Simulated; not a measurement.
# V₃Pt: single-point calculation

System: V₃Pt (4 atoms in the cell).
Method: DFT PBEsol, scalar-relativistic, plane waves, PAW, no spin polarisation.

The structure derives from an entry of the Crystallography Open Database. It belongs to a series of runs on one base structure; here: volume × 1.10. Figures and captions count atoms from 1; the log counts them from 0 in places.

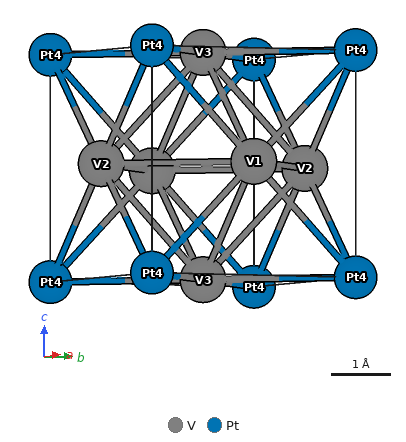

Fig. 1: The input geometry (ball-and-stick view of the cell of the calculation, seen at an oblique angle; atoms are numbered from 1 in the order of the input). An atom can appear more than once, as a periodic image.

## The input
```yaml
crystal:
  lattice:
    - [3.9064342354, 0.0, 0.0]
    - [0.0, 3.9064342354, 0.0]
    - [0.0, 0.0, 3.9064342354]
  atoms:
    - { symbol: V, position: [0.0, 0.5, 0.5] }
    - { symbol: V, position: [0.5, 0.0, 0.5] }
    - { symbol: V, position: [0.5, 0.5, 0.0] }
    - { symbol: Pt, position: [0.0, 0.0, 0.0] }
basis:
  ecutwfc: 420
kpoints:
  mp_grid: { grid: [12, 12, 12] }
hamiltonian:
  xc: pbesol
scf:
  occupations: { method: gaussian, width: 0.1 }
output:
  forces: true
  stress: true
  eigenvalues: true
```

Hardware: 1 thread of Arm Neoverse V2, 24 GiB of memory available, shared host.

Launched with:
```bash
dft run input.yaml --threads 1 --pin off --max-ram 2560MiB --backend cpu --events-out ev --progress --plain --runs-dir out
```

## Output
```
Engine: dft, aarch64-unknown-linux-gnu
Pseudopotentials: kind: paw
Pseudopotential: V, paw, valence charge 13, recommended cutoff 420 eV (normal), V.paw
Pseudopotential: Pt, paw, valence charge 18, recommended cutoff 420 eV (normal), Pt.paw
Functional definition: PBEsol
  exchange = pbesol_x
  correlation = pbesol_c
Crystal: 4 atoms, lattice volume = 59.613 Å³
Basis set: ecut = 420 eV, 1189 PW (Γ), exchange–correlation on 54×54×54 points (8 copies of the dense FFT grid, shifted against one another)
Bands: 35, of which v1, the nominal top of the filled ones, is band 29 counted from 1 (28 counted from 0)
Symmetry: 48 space group operations
Space group: Pm-3m (ITA 221), of the structure as read, at distance tolerance 3.9e-5 Å
k-points: 84 of 1728
Non-local potential: V, projectors of the file, l = 0: 3, l = 1: 2, l = 2: 3, l = 3: 1
Non-local potential: Pt, projectors of the file, l = 0: 3, l = 1: 2, l = 2: 2, l = 3: 1
PAW form: soft (Blöchl's): semilocal exchange-correlation on the pseudo side does not see the compensation charge
PAW frozen core: V, regenerated for the run's functional, and the local potential with it (the file was generated under x = pbe(κ = 0.804, μ = 0.2195149727645171), c = pbe(β = 0.06672455060314922))
PAW frozen core: Pt, regenerated for the run's functional, and the local potential with it (the file was generated under x = pbe(κ = 0.804, μ = 0.2195149727645171), c = pbe(β = 0.06672455060314922))
PAW one-centre angular grid: V, 590 points (default); XC on 64 Gauss nodes
PAW one-centre angular grid: Pt, 590 points (default); XC on 64 Gauss nodes
Initial density: superposition of atomic densities (neutral atoms: chi_scale 0, normalization atom), corrected by the library's trained network
Initial wavefunctions: pseudopotential atomic-orbital guess
Functional: x = pbesol(κ = 0.804, μ = 0.12345679012345678), c = pbesol(β = 0.046)
SCF iter   1: F=—  HF=-21040.365143 eV  |F-HF|=—  |Δ(HF+E_count)|=         —  Δρ=9.36e-3  dr2=4.14e-2  ethr=1.77e-3  ⟨swp⟩=3.8  Hψ=9067  notcnv=0
preconditioner: auto → Kerker (q_TF=auto, 2.708 Å⁻¹)  [metal: Δε(μ)=0.002 eV  Ē_g=3.866 eV  σ=0.100 eV  W_gap=0.01  n_scr=18 (ndim 8)  ℏωp=24.0 eV  f_vac=0.000  D(μ)=7.38/eV (n_scr^D=92)]
SCF iter   2: F=—  HF=-21040.355748 eV  |F-HF|=—  |Δ(HF+E_count)|=   9.39e-3  Δρ=3.53e-3  dr2=7.56e-3  ethr=7.26e-5  ⟨swp⟩=2.2  Hψ=4790  notcnv=0  defer=73
SCF iter   3: F=—  HF=-21040.353826 eV  |F-HF|=—  |Δ(HF+E_count)|=   1.92e-3  Δρ=9.33e-4  dr2=8.08e-4  ethr=1.33e-5  ⟨swp⟩=2.1  Hψ=3883  notcnv=0  defer=73
SCF iter   4: F=—  HF=-21040.353602 eV  |F-HF|=—  |Δ(HF+E_count)|=   2.24e-4  Δρ=2.45e-4  dr2=4.45e-5  ethr=1.42e-6  ⟨swp⟩=2.0  Hψ=3666  notcnv=0  defer=73
SCF iter   5: F=—  HF=-21040.353540 eV  |F-HF|=—  |Δ(HF+E_count)|=   6.18e-5  Δρ=7.06e-5  dr2=2.81e-6  ethr=7.81e-8  ⟨swp⟩=2.0  Hψ=3510  notcnv=0  defer=73
SCF iter   6: F=—  HF=-21040.353540 eV  |F-HF|=—  |Δ(HF+E_count)|=   4.26e-7  Δρ=2.17e-5  dr2=2.73e-7  ethr=4.92e-9  ⟨swp⟩=2.1  Hψ=3607  notcnv=0  defer=73
SCF iter   7: F=-21040.353540 eV  HF=-21040.353540 eV  |F-HF|=4.73e-10  |Δ(HF+E_count)|=   1.43e-8  Δρ=3.50e-6  dr2=5.18e-9  ethr=1.75e-10  ⟨swp⟩=6.2  Hψ=9774  notcnv=0
SCF 1 converged in 7 iterations: F = -21040.353540 eV  dr2 = 5.18e-9
  greatest PAW one-centre occupation: 1.000 electrons in one spin orbital (limit 2), on the Pt atom at site 3 (counted from 0), in its partial waves of l = 0
```

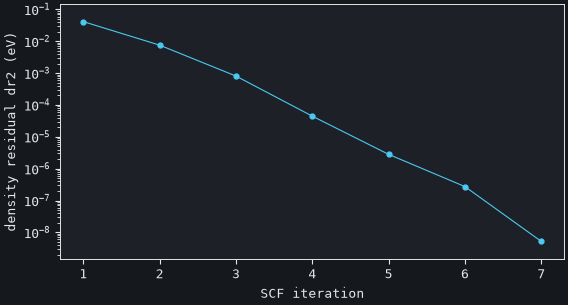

Fig. 2: Convergence of the self-consistent field: density residual dr2 against the SCF iteration. The residual falls at every step.

```
SCF converged after 7 iterations
Free energy (F): -21040.353540 eV
Harris-Foulkes:  -21040.353540 eV  (|F-HF|=4.73e-10)
Internal energy: -21040.316251 eV  (E = F + TS)
E sigma→0 (E₀):  -21040.334895 eV
Entropy (-TS):   -0.037289 eV (-9.322 meV/atom)
Fermi energy:    17.044668 eV
--- Per-component energies (eV) ---
  E_band       = -674.784720
  E_kinetic    = 1636.393531
  E_local      = -4461.658738  (includes V_loc(G=0)·N_el)
  E_nonlocal   = 66.429692
  E_hartree    = 1878.357903
  E_xc         = -646.603710
  E_vxc        = -794.034244  (∫ρ·V_xc dr)
  E_paw        = -12572.368473  (= ΣΔE_a)
  E_vpaw       = -878.632792  (= ΣTr[D̂ρ^β])
  E_aug_tail   = 0.001013  (compensation charges beyond the density's cutoff)
  E_ewald      = -6941.603487
  E_core_change = 0.736019  (= ΣΔE_core)
  E_smearing   = -0.037289  (= −TS)
  E_closure    = -0.000000  (closes the sum)
  Σ components = -21040.353540   (vs F -21040.353540, Δ=0.00e0)
--- Forces (eV/Å), atoms counted from 1 ---
  atom   1  V      0.00000000     0.00000000    -0.00000000
  atom   2  V      0.00000000    -0.00000000    -0.00000000
  atom   3  V      0.00000000    -0.00000000    -0.00000000
  atom   4  Pt     0.00000000     0.00000000     0.00000000
  max |Σ_I F_I| component: 3.38e-28 eV/Å
--- Stress (GPa, compression-positive) ---
      -17.906592      -0.000000       0.000000
        0.000000     -17.906592       0.000000
        0.000000       0.000000     -17.906592
  P = ⅓ Tr σ = -17.9066 GPa (-179.066 kbar)
--- Band table (eV; the first three rows and the last of 84) ---
  k-point 0: bands = ["-81.8213", "-46.9049", "-46.7814", "-46.7814", "-35.9535", "-35.9535", "-35.9535", "-20.9882", "-20.9882", "-20.9882", "-20.7609", "-20.7609", "-20.7609", "-20.5317", "-20.5317", "-20.5317", "9.1884", "11.8223", "11.8223", "12.6525", "12.6525", "12.6525", "13.5882", "16.3661", "16.3661", "16.3661", "17.7177", "17.7177", "19.2953", "19.2953", "19.2953", "19.3777", "19.3777", "19.6703", "19.7140"]
  k-point 1: bands = ["-81.8213", "-46.9030", "-46.7832", "-46.7813", "-35.9535", "-35.9534", "-35.9534", "-20.9841", "-20.9841", "-20.9822", "-20.7623", "-20.7623", "-20.7615", "-20.5395", "-20.5348", "-20.5348", "9.2715", "11.8614", "11.8736", "12.6747", "12.6869", "12.6869", "13.6296", "16.3269", "16.3865", "16.3865", "17.6290", "17.7338", "18.7438", "18.7438", "19.2603", "19.2927", "19.3523", "19.4617", "19.6186"]
  k-point 2: bands = ["-81.8213", "-46.8977", "-46.7887", "-46.7813", "-35.9537", "-35.9533", "-35.9533", "-20.9723", "-20.9723", "-20.9646", "-20.7665", "-20.7665", "-20.7633", "-20.5622", "-20.5434", "-20.5434", "9.5145", "11.9712", "12.0187", "12.7375", "12.7867", "12.7867", "13.7466", "16.2176", "16.4336", "16.4336", "17.3264", "17.7809", "18.0451", "18.0451", "18.6907", "19.1578", "19.2616", "19.2862", "19.4339"]
  k-point 83: bands = ["-81.8212", "-46.8216", "-46.8216", "-46.8216", "-35.9568", "-35.9568", "-35.9568", "-21.0742", "-20.9912", "-20.9912", "-20.9912", "-20.6143", "-20.6143", "-20.6143", "-20.5029", "-20.5029", "12.0703", "12.0703", "12.0703", "12.3501", "13.9950", "13.9950", "16.1385", "16.1385", "16.1385", "16.9791", "16.9791", "16.9791", "17.2342", "17.2342", "17.2342", "17.6476", "19.1793", "19.1793", "19.1793"]
```

## Results in brief

- outcome: converged
- space group (tolerance 0.01 Å): Pm-3m (221)
- electrons treated: 57
- free energy: −21040.3535 eV
- Fermi energy: 17.045 eV
- gap on the k-point mesh: none (metallic)
- pressure: −17.91 GPa
- largest force (length of the vector): under 0.001 eV/Å
- wall time: 8.2 s
- peak memory: 0.41 GiB

## Notes

The run has no spin polarisation, so a magnetic state may lie lower. Spin–orbit coupling is left out, which matters for Pt. The cell is under a tension of 17.9 GPa at this level, so it is not at its equilibrium volume.
